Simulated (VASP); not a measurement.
# MnS: convergence with the plane-wave cutoff and k-mesh, part 2 of 3

A convergence test on MnS: the plane-wave cutoff and k-mesh. The atoms are off their equilibrium sites, so that forces can be compared too. The series runs use PBE. The atoms of the start are displaced at random from the sites of a Fm-3m cell.

VASP 6.6.1; PBE, spin-polarised from a ferromagnetic start (one magnetic atom a cell); plane waves and PAW (Mn_pv, S).

Still holding for the runs below: The cell holds one magnetic atom, so no antiferromagnetic order fits into it.

So far. Step 5 (Plane-wave cutoff: ENCUT = 270): Against the run before the energy moves by -53.21 meV an atom and the pressure by +12.80 GPa, after 15 cycles in 15 s.

The database entry behind the starting cell differs from later determinations by our own check (an axis about 0.2 % short against later determinations), so it need not match the best structure at ambient conditions.

## (6) Plane-wave cutoff: ENCUT = 310

The input, INCAR:

```
SYSTEM = MnS
PREC = Accurate
ENCUT = 310
EDIFF = 1E-06
NELM = 100
ISMEAR = -1
SIGMA = 0.05
LREAL = .FALSE.
ALGO = Normal
GGA = PE
NBANDS = 16
ISPIN = 2
MAGMOM = 4 0
LMAXMIX = 4
LORBIT = 11
LWAVE = .FALSE.
LCHARG = .FALSE.
KPAR = 2
ISIF = 2
```

The input, POSCAR:

```
MnS
1.0
    0.0000000000      2.6045000000      2.6045000000
    2.6045000000      0.0000000000      2.6045000000
    2.6045000000      2.6045000000      0.0000000000
Mn S
1 1
Direct
    0.0036870000      0.0020330000     -0.0113660000
    0.5063840000      0.5112610000      0.4877610000
```

The input, KPOINTS:

```
Automatic mesh
0
Gamma
7 7 7
0 0 0
```

Potentials, in the order of the species: Mn_pv and S (PBE family, release 64).

Run with:

```sh
mpirun -np 2 vasp_std
```

What it wrote:

```text
[... set-up lines as in an earlier step ...]
 entering main loop
       N       E                     dE             d eps       ncg     rms          rms(c)
DAV:   1     0.103034324198E+03    0.10303E+03   -0.82119E+03 11576   0.867E+02
DAV:   2    -0.110551585600E+02   -0.11409E+03   -0.10876E+03 13056   0.263E+02
DAV:   3    -0.151665826790E+02   -0.41114E+01   -0.40974E+01 12816   0.570E+01
DAV:   5    -0.152108005662E+02   -0.80006E-03   -0.80005E-03 12656   0.803E-01    0.115E+01
[...]
DAV:  13    -0.140804232149E+02   -0.80355E-05   -0.48382E-06 11952   0.240E-02    0.492E-02
DAV:  14    -0.140804313817E+02   -0.81668E-05   -0.77405E-06 11680   0.245E-02    0.942E-03
DAV:  15    -0.140804318140E+02   -0.43231E-06   -0.45347E-07  7392   0.678E-03
   1 F= -.14080432E+02 E0= -.14077645E+02  d E =-.557444E-02  mag=     4.6938
```

The job ended after 16 s (2 MPI ranks of Intel Xeon 6975P-C (Granite Rapids), shared host; peak memory 0.36 GiB).

OUTCAR, selected parts (step 6):

```text
  Total       -0.7132623     -0.7237031     -0.7014080     -0.0000801     -0.0003587     -0.0008960
  in kB      -32.3412460    -32.8146599    -31.8037430     -0.0036303     -0.0162640     -0.0406276
  external PRESSURE =     -32.3198830 kB  Pullay stress =       0.0000000 kB

 POSITION                                       TOTAL-FORCE (eV/Angst)
 -----------------------------------------------------------------------------------
      2.58019      2.58450      0.01490         0.056371      0.012187      0.080667
      2.60195      2.58925      2.65046        -0.056371     -0.012187     -0.080667
 -----------------------------------------------------------------------------------
    total drift:                                0.000369     -0.000010      0.000256

  FREE ENERGIE OF THE ION-ELECTRON SYSTEM (eV)
  ---------------------------------------------------
  free  energy   TOTEN  =       -14.0804318140 eV

  energy  without entropy=      -14.0748573716  energy(sigma->0) =      -14.07764459

 magnetization (x)
# of ion       s       p       d       tot
------------------------------------------
    1        0.051   0.039   4.155   4.246
    2        0.026   0.075   0.000   0.101
--------------------------------------------------
tot          0.078   0.114   4.155   4.347

[... 1 part as in an earlier step ...]

[... 2 further parts left out ...]
[key lines of the parts left out:]
E-fermi :   6.6953
```

Against the run before the energy moves by -13.35 meV an atom and the pressure by +3.71 GPa, after 15 cycles in 16 s.

## (7) Plane-wave cutoff: ENCUT = 350

INCAR: that of step 6 with these lines changed.

```diff
@@ -2,3 +2,3 @@
 PREC = Accurate
-ENCUT = 310
+ENCUT = 350
 EDIFF = 1E-06
```

POSCAR is that of step 6.

KPOINTS is that of step 6.

Run with:

```sh
mpirun -np 2 vasp_std
```

What it wrote:

```text
[... set-up lines as in an earlier step ...]
 entering main loop
       N       E                     dE             d eps       ncg     rms          rms(c)
DAV:   1     0.112017817672E+03    0.11202E+03   -0.87077E+03 11368   0.943E+02
DAV:   2    -0.105243333703E+02   -0.12254E+03   -0.11687E+03 13144   0.277E+02
DAV:   3    -0.151581849773E+02   -0.46339E+01   -0.46169E+01 12880   0.612E+01
DAV:   4    -0.152098151834E+02   -0.51630E-01   -0.51625E-01 13312   0.659E+00
[...]
DAV:  13    -0.140780058027E+02   -0.81133E-05   -0.50620E-06 11840   0.250E-02    0.500E-02
DAV:  14    -0.140780145733E+02   -0.87706E-05   -0.83378E-06 11712   0.257E-02    0.971E-03
DAV:  15    -0.140780150012E+02   -0.42790E-06   -0.47257E-07  7488   0.693E-03
   1 F= -.14078015E+02 E0= -.14075223E+02  d E =-.558317E-02  mag=     4.6936
```

The job ended after 16 s (2 MPI ranks; peak memory 0.39 GiB; 32 s of CPU time).

OUTCAR, selected parts (step 7):

```text
  Total       -0.7415568     -0.7520461     -0.7296465     -0.0000776     -0.0003553     -0.0008768
  in kB      -33.6241963    -34.0998123    -33.0841523     -0.0035186     -0.0161085     -0.0397583
  external PRESSURE =     -33.6027203 kB  Pullay stress =       0.0000000 kB

 POSITION                                       TOTAL-FORCE (eV/Angst)
 -----------------------------------------------------------------------------------
      2.58019      2.58450      0.01490         0.056234      0.012157      0.080473
      2.60195      2.58925      2.65046        -0.056234     -0.012157     -0.080473
 -----------------------------------------------------------------------------------
    total drift:                                0.000370     -0.000010      0.000257

  FREE ENERGIE OF THE ION-ELECTRON SYSTEM (eV)
  ---------------------------------------------------
  free  energy   TOTEN  =       -14.0780150012 eV

  energy  without entropy=      -14.0724318307  energy(sigma->0) =      -14.07522342

[... 2 parts as in an earlier step ...]

[... 2 further parts left out ...]
[key lines of the parts left out:]
E-fermi :   6.6930
```

Against the run before the energy moves by +1.21 meV an atom and the pressure by -0.13 GPa, after 15 cycles in 16 s.

## (8) Plane-wave cutoff: ENCUT = 430

INCAR: that of step 7 with these lines changed.

```diff
@@ -2,3 +2,3 @@
 PREC = Accurate
-ENCUT = 350
+ENCUT = 430
 EDIFF = 1E-06
```

POSCAR is that of step 7.

KPOINTS is that of step 7.

Run with:

```sh
mpirun -np 2 vasp_std
```

What it wrote:

```text
[... set-up lines as in an earlier step ...]
 entering main loop
       N       E                     dE             d eps       ncg     rms          rms(c)
DAV:   1     0.127272516410E+03    0.12727E+03   -0.96116E+03 11096   0.109E+03
DAV:   2    -0.971964134627E+01   -0.13699E+03   -0.13068E+03 13000   0.301E+02
DAV:   3    -0.151430454529E+02   -0.54234E+01   -0.53990E+01 12952   0.668E+01
DAV:   4    -0.152068034460E+02   -0.63758E-01   -0.63748E-01 13272   0.749E+00
[...]
DAV:  13    -0.140737127557E+02   -0.86948E-05   -0.51345E-06 11664   0.259E-02    0.503E-02
DAV:  14    -0.140737215727E+02   -0.88170E-05   -0.83448E-06 11680   0.261E-02    0.971E-03
DAV:  15    -0.140737219885E+02   -0.41577E-06   -0.46608E-07  7496   0.704E-03
   1 F= -.14073722E+02 E0= -.14070923E+02  d E =-.559827E-02  mag=     4.6933
```

It took 36 s on 2 MPI ranks; peak memory 0.47 GiB; 70 s of CPU time.

From OUTCAR (step 8):

```text
  Total       -0.7821484     -0.7927173     -0.7704724      0.0000171     -0.0001546     -0.0008503
  in kB      -35.4647318    -35.9439508    -34.9353105      0.0007745     -0.0070087     -0.0385530
  external PRESSURE =     -35.4479977 kB  Pullay stress =       0.0000000 kB

 POSITION                                       TOTAL-FORCE (eV/Angst)
 -----------------------------------------------------------------------------------
      2.58019      2.58450      0.01490         0.055742      0.012086      0.080209
      2.60195      2.58925      2.65046        -0.055742     -0.012086     -0.080209
 -----------------------------------------------------------------------------------
    total drift:                               -0.000158     -0.000037      0.000325

  FREE ENERGIE OF THE ION-ELECTRON SYSTEM (eV)
  ---------------------------------------------------
  free  energy   TOTEN  =       -14.0737219885 eV

  energy  without entropy=      -14.0681237191  energy(sigma->0) =      -14.07092285

 magnetization (x)
# of ion       s       p       d       tot
------------------------------------------
    1        0.051   0.039   4.157   4.247
    2        0.026   0.075   0.000   0.102
--------------------------------------------------
tot          0.078   0.114   4.157   4.348

[... 1 part as in an earlier step ...]

[... 2 further parts left out ...]
[key lines of the parts left out:]
E-fermi :   6.6880
```

Against the run before the energy moves by +2.15 meV an atom and the pressure by -0.18 GPa, after 15 cycles in 36 s.

## (9) Plane-wave cutoff: ENCUT = 540

INCAR: that of step 8 with these lines changed.

```diff
@@ -2,3 +2,3 @@
 PREC = Accurate
-ENCUT = 430
+ENCUT = 540
 EDIFF = 1E-06
```

POSCAR is that of step 8.

KPOINTS is that of step 8.

Run with:

```sh
mpirun -np 2 vasp_std
```

What it wrote:

```text
[... set-up lines as in an earlier step ...]
 entering main loop
       N       E                     dE             d eps       ncg     rms          rms(c)
DAV:   1     0.143995854178E+03    0.14400E+03   -0.10815E+04 11016   0.128E+03
DAV:   2    -0.883415913329E+01   -0.15283E+03   -0.14578E+03 12832   0.331E+02
DAV:   3    -0.151323004326E+02   -0.62981E+01   -0.62609E+01 13208   0.732E+01
DAV:   4    -0.152084456677E+02   -0.76145E-01   -0.76135E-01 12992   0.829E+00
[...]
DAV:  13    -0.140753261551E+02   -0.85860E-05   -0.53007E-06 11768   0.271E-02    0.505E-02
DAV:  14    -0.140753350106E+02   -0.88555E-05   -0.85975E-06 11624   0.271E-02    0.972E-03
DAV:  15    -0.140753354389E+02   -0.42828E-06   -0.47373E-07  7528   0.734E-03
   1 F= -.14075335E+02 E0= -.14072538E+02  d E =-.559471E-02  mag=     4.6934
```

It took 38 s on 2 MPI ranks; peak memory 0.55 GiB.

Parts of OUTCAR (step 9):

```text
  Total       -0.6905015     -0.7010707     -0.6788179      0.0000175     -0.0001538     -0.0008494
  in kB      -31.3092095    -31.7884464    -30.7794454      0.0007915     -0.0069746     -0.0385152
  external PRESSURE =     -31.2923671 kB  Pullay stress =       0.0000000 kB

 POSITION                                       TOTAL-FORCE (eV/Angst)
 -----------------------------------------------------------------------------------
      2.58019      2.58450      0.01490         0.055555      0.012045      0.079943
      2.60195      2.58925      2.65046        -0.055555     -0.012045     -0.079943
 -----------------------------------------------------------------------------------
    total drift:                               -0.000157     -0.000037      0.000326

  FREE ENERGIE OF THE ION-ELECTRON SYSTEM (eV)
  ---------------------------------------------------
  free  energy   TOTEN  =       -14.0753354389 eV

  energy  without entropy=      -14.0697407247  energy(sigma->0) =      -14.07253808

 magnetization (x)
# of ion       s       p       d       tot
------------------------------------------
    1        0.051   0.039   4.157   4.247
    2        0.026   0.075   0.000   0.102
--------------------------------------------------
tot          0.077   0.114   4.157   4.349

[... 1 part as in an earlier step ...]

[... 2 further parts left out ...]
[key lines of the parts left out:]
E-fermi :   6.6871
```

Against the run before the energy moves by -0.81 meV an atom and the pressure by +0.42 GPa, after 15 cycles in 38 s.

## (10) The plane-wave cutoff series as a table

This step: convergence of PBE results with the cutoff; plane waves and PAW (VASP 6.6.1).

This step runs nothing: it gathers the runs above.

Differences are taken from the run with ENCUT = 540. Results of the series, by row:

```
    setting     status  energy less the reference (meV/atom)  pressure (GPa)  largest force difference (meV/Å)  moment (μB)  SCF cycles  wall time (s)
ENCUT = 160  converged                                  3774          -323.8                             59.74        4.606          15              6
ENCUT = 200  converged                                 543.4          -81.85                             22.12        4.692          15           11.8
ENCUT = 240  converged                                 64.01          -19.74                             4.065        4.685          15           14.4
ENCUT = 270  converged                                  10.8          -6.939                             2.625        4.693          15             15
ENCUT = 310  converged                                -2.553          -3.232                             0.816        4.694          15           15.8
ENCUT = 350  converged                                -1.343           -3.36                             0.679        4.694          15           16.4
ENCUT = 430  converged                                0.8076          -3.545                             0.266        4.693          15             36
ENCUT = 540  converged                                     0          -3.129                                 0        4.694          15             38
```

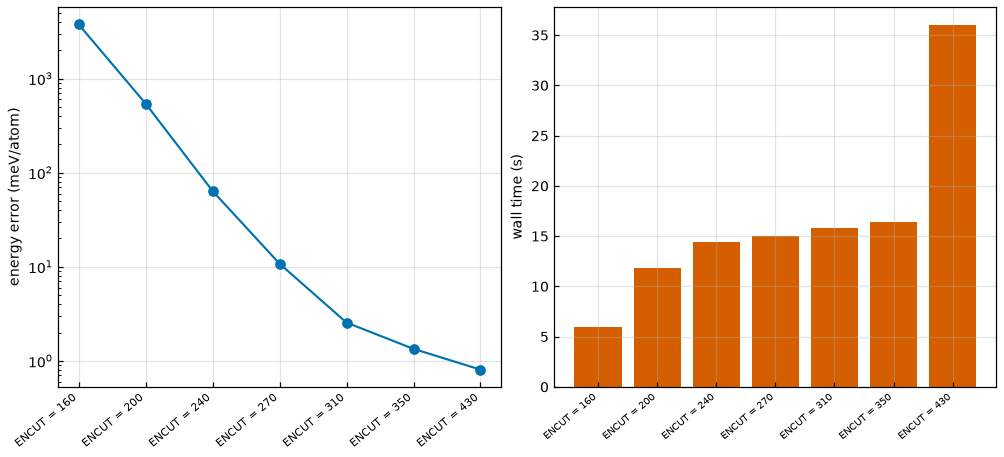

The energy error in size, against the reference run (errors under 0.01 are drawn at 0.01), and the wall time by setting.

## (11) K-mesh: 2 2 2

This step: PBE, spin-polarised from a ferromagnetic start (one magnetic atom a cell); plane waves and PAW (Mn_pv, S) (VASP 6.6.1).

The sum over the zone converges with the mesh, fast for insulators and slowly for metals.

INCAR: that of step 9 with these lines changed.

```diff
@@ -2,3 +2,3 @@
 PREC = Accurate
-ENCUT = 540
+ENCUT = 400
 EDIFF = 1E-06
@@ -17,3 +17,3 @@
 LCHARG = .FALSE.
-KPAR = 2
+NCORE = 2
 ISIF = 2
```

POSCAR is that of step 9.

The input, KPOINTS:

```
Automatic mesh
0
Gamma
2 2 2
0 0 0
```

Run with:

```sh
mpirun -np 2 vasp_std
```

What it wrote:

```text
[banner, memory and clock lines left out]
running    2 mpi-ranks, on    1 nodes
 distrk:  each k-point on    2 cores,    1 groups
 distr:  one band on    2 cores,    1 groups

 POSCAR found type information on POSCAR MnS
 POSCAR found :  2 types and       2 ions
 LDA part: xc-table for (Slater+PW92), standard interpolation
 POSCAR, INCAR and KPOINTS ok, starting setup
 FFT: planning ... GRIDC
 FFT: planning ... GRID_SOFT
 FFT: planning ... GRID
 WAVECAR not read
 entering main loop
       N       E                     dE             d eps       ncg     rms          rms(c)
DAV:   1     0.121938677258E+03    0.12194E+03   -0.91812E+03   520   0.103E+03
DAV:   2    -0.963376725987E+01   -0.13157E+03   -0.12514E+03   584   0.295E+02
DAV:   3    -0.146168631127E+02   -0.49831E+01   -0.49608E+01   672   0.633E+01
DAV:   4    -0.146725390559E+02   -0.55676E-01   -0.55637E-01   632   0.689E+00
DAV:   5    -0.146736631393E+02   -0.11241E-02   -0.11241E-02   672   0.977E-01    0.141E+01
DAV:   6    -0.143794655013E+02    0.29420E+00   -0.10324E+01   544   0.408E+01    0.146E+01
DAV:   7    -0.133831154812E+02    0.99635E+00   -0.33394E+00   544   0.248E+01    0.400E+00
DAV:   8    -0.134069862306E+02   -0.23871E-01   -0.99212E-02   544   0.241E+00    0.213E+00
DAV:   9    -0.134077332653E+02   -0.74703E-03   -0.64918E-03   664   0.857E-01    0.735E-01
DAV:  10    -0.134102569111E+02   -0.25236E-02   -0.39672E-03   512   0.626E-01    0.165E-01
DAV:  11    -0.134105330169E+02   -0.27611E-03   -0.25008E-04   560   0.137E-01    0.116E-01
DAV:  12    -0.134105709568E+02   -0.37940E-04   -0.33132E-05   608   0.475E-02    0.734E-02
DAV:  13    -0.134105849383E+02   -0.13981E-04   -0.14188E-05   608   0.372E-02    0.387E-02
DAV:  14    -0.134105878022E+02   -0.28639E-05   -0.61537E-06   648   0.188E-02    0.108E-02
DAV:  15    -0.134105883874E+02   -0.58517E-06   -0.23194E-07   416   0.456E-03
   1 F= -.13410588E+02 E0= -.13407402E+02  d E =-.637340E-02  mag=     3.0000
```

Elapsed: 2.2 s, on 2 MPI ranks; peak memory 0.22 GiB.

OUTCAR, selected parts (step 11):

```text
   k-points           NKPTS =      8   k-points in BZ     NKDIM =      8   number of bands    NBANDS=     16

   ENCUT  =  400.0 eV  29.40 Ry    5.42 a.u.   6.01  6.01  6.01*2*pi/ulx,y,z

   NELECT =      19.0000    total number of electrons

 E-fermi :   6.8148

 spin component 1
 k-point     1 :       0.0000    0.0000    0.0000
  band No.  band energies     occupation
    ...
      8       4.0603      1.00000
      9       4.0834      1.00000
     10       4.7850      1.00000
     11       4.7924      1.00000
     12       4.8020      1.00000
     13       8.5471      0.00000
     14      15.4467      0.00000
     15      15.4531      0.00000
     16      15.4581      0.00000

 k-point     2 :       0.5000    0.0000    0.0000
  band No.  band energies     occupation
    ...
      6       2.1558      1.00000
      7       2.1579      1.00000
      8       4.4812      1.00000
      9       4.4814      1.00000
     10       4.8035      1.00000
     11       7.4303      0.00000
     12       7.4383      0.00000
     13       9.6589      0.00000
     14      12.2292      0.00000
     15      12.2321      0.00000
    ...

  Total       -4.1062733     -4.1108650     -4.1008826     -0.0003318     -0.0006902     -0.0024141
  in kB     -186.1895725   -186.3977720   -185.9451420     -0.0150441     -0.0312976     -0.1094600
  external PRESSURE =    -186.1774955 kB  Pullay stress =       0.0000000 kB

 POSITION                                       TOTAL-FORCE (eV/Angst)
 -----------------------------------------------------------------------------------
      2.58019      2.58450      0.01490         0.171568      0.037385      0.244863
      2.60195      2.58925      2.65046        -0.171568     -0.037385     -0.244863
 -----------------------------------------------------------------------------------
    total drift:                                0.000457      0.000070      0.000191

  FREE ENERGIE OF THE ION-ELECTRON SYSTEM (eV)
  ---------------------------------------------------
  free  energy   TOTEN  =       -13.4105883874 eV

  energy  without entropy=      -13.4042149825  energy(sigma->0) =      -13.40740168

 magnetization (x)
# of ion       s       p       d       tot
------------------------------------------
    1        0.026   0.017   3.100   3.143
    2        0.003  -0.157   0.000  -0.154
--------------------------------------------------
tot          0.028  -0.140   3.100   2.989

[... 3 parts as in an earlier step ...]

[... 17 further parts left out ...]
```

This step gave:

- irreducible k-points: 8
- free energy (TOTEN): -13.41 eV
- energy at zero smearing: -13.41 eV
- Fermi energy: 6.815 eV
- pressure: -18.62 GPa
- moment of the cell, from the last line of the log: 3 μB

Spin moment in the PAW sphere by atom:

```csv
atom,spin moment in the PAW sphere (μB)
Mn1,3.14
S2,-0.15
```

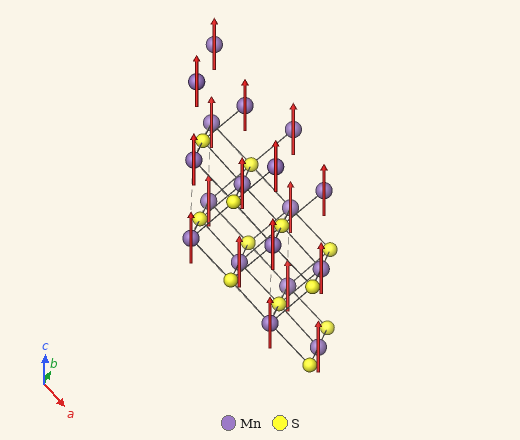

Spin moment in the PAW sphere as arrows, the longest 3.14 μB. Up and down stand for the sign. Arrows give size and sign along the axis of quantisation, drawn up and down the page. Bonds to atoms that aren't drawn are left out. 2×1×2 conventional cells are drawn. Some periodic images of atoms are drawn too.

The series starts at -6.7037 eV an atom and -18.62 GPa, after 15 cycles in 2.2 s.

## (12) K-mesh: 3 3 3

INCAR: that of step 11 with these lines changed.

```diff
@@ -17,3 +17,3 @@
 LCHARG = .FALSE.
-NCORE = 2
+KPAR = 2
 ISIF = 2
```

POSCAR is that of step 11.

The input, KPOINTS:

```
Automatic mesh
0
Gamma
3 3 3
0 0 0
```

Run with:

```sh
mpirun -np 2 vasp_std
```

What it wrote:

```text
[... set-up lines as in an earlier step ...]
 entering main loop
       N       E                     dE             d eps       ncg     rms          rms(c)
DAV:   1     0.127022927566E+03    0.12702E+03   -0.93443E+03   904   0.103E+03
DAV:   2    -0.956065663753E+01   -0.13658E+03   -0.13035E+03   992   0.298E+02
DAV:   3    -0.150505328833E+02   -0.54899E+01   -0.54608E+01  1152   0.667E+01
DAV:   4    -0.151142120985E+02   -0.63679E-01   -0.63674E-01  1048   0.735E+00
[...]
DAV:  13    -0.139183075471E+02   -0.13603E-04   -0.55378E-06   952   0.232E-02    0.430E-02
DAV:  14    -0.139183112860E+02   -0.37388E-05   -0.30449E-06  1008   0.151E-02    0.708E-03
DAV:  15    -0.139183113246E+02   -0.38593E-07   -0.43005E-07   736   0.491E-03
   1 F= -.13918311E+02 E0= -.13908450E+02  d E =-.197227E-01  mag=     4.5548
```

Elapsed: 3 s, on 2 MPI ranks; peak memory 0.26 GiB; 4.9 s of CPU time.

OUTCAR, selected parts (step 12):

```text
  Total       -0.9138984     -0.9236816     -0.9027828      0.0004982      0.0004670      0.0028539
  in kB      -41.4386328    -41.8822291    -40.9346214      0.0225918      0.0211763      0.1294035
  external PRESSURE =     -41.4184944 kB  Pullay stress =       0.0000000 kB

 POSITION                                       TOTAL-FORCE (eV/Angst)
 -----------------------------------------------------------------------------------
      2.58019      2.58450      0.01490         0.044997      0.009680      0.064613
      2.60195      2.58925      2.65046        -0.044997     -0.009680     -0.064613
 -----------------------------------------------------------------------------------
    total drift:                                0.000382     -0.000002      0.000260

  FREE ENERGIE OF THE ION-ELECTRON SYSTEM (eV)
  ---------------------------------------------------
  free  energy   TOTEN  =       -13.9183113246 eV

  energy  without entropy=      -13.8985886640  energy(sigma->0) =      -13.90844999

 magnetization (x)
# of ion       s       p       d       tot
------------------------------------------
    1        0.047   0.034   4.094   4.175
    2        0.022   0.064   0.000   0.087
--------------------------------------------------
tot          0.069   0.098   4.094   4.261

[... 1 part as in an earlier step ...]

[... 2 further parts left out ...]
[key lines of the parts left out:]
E-fermi :   6.6175
```

Against the run before the energy moves by -250.52 meV an atom and the pressure by +14.48 GPa, after 15 cycles in 3 s.

(Continued in part 3 of 3.)

[Lines on the potential files, build, host, timing and source positions are cut from VASP's logs without a mark.]

[Logs are printed without paths, hosts, clocks, repeated set-up lines and the standing remarks that a program may print on its own settings, such as how far it seeks lower states.]

[Hosts, paths, dates, database ids (printed as entryN), source tags and the programs' standing remarks are cut or masked in the printed files.]

[A measured line is paired with the nearest computed mode of its activity, which favours agreement.]

[In band tables of VASP the shares of atoms and orbitals are scaled to a sum of 1 inside the atoms' spheres.]
